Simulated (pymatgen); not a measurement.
# ScCu₂ seen with X-rays and with neutrons

ScCu₂ (space group I4/mmm, No. 139), with a = 3.276 Å and c = 8.326 Å (computed by DFT). Both patterns were computed from this one structure by kinematic theory, for Cu Kα radiation (1.5418 Å) and neutrons of 1.622 Å (nuclear scattering alone). The axis Q = 4π sin θ/λ doesn’t depend on the wavelength, so lines of the same planes stand at the same place.

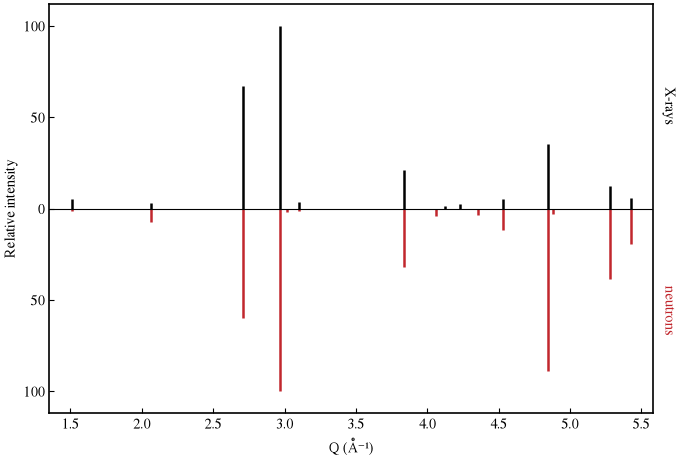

(103), at d = 2.118 Å, is the strongest line with both in the range shown. (213) goes from 35 % with X-rays to 89 % with neutrons. X-rays scatter from electrons, so Cu with 29 of them outweighs Sc with 21, and the atoms' scattering falls off towards high Q. Neutrons scatter from nuclei, without such a fall-off, and with scattering lengths that have nothing to do with the number of electrons: 7.7 fm for Cu and 12.3 fm for Sc. Both patterns are scaled to their strongest line in the range shown; lines under about 1 % are missing. The run says nothing on whether this crystal structure is the stable one.

What the underlying runs cost (pymatgen, ScCu2), all on 1 thread of Arm Neoverse V1, shared host:

| run | wall time |
| --- | --- |
| X-ray powder pattern | 1.7 s |
| neutron powder pattern | 1.5 s |
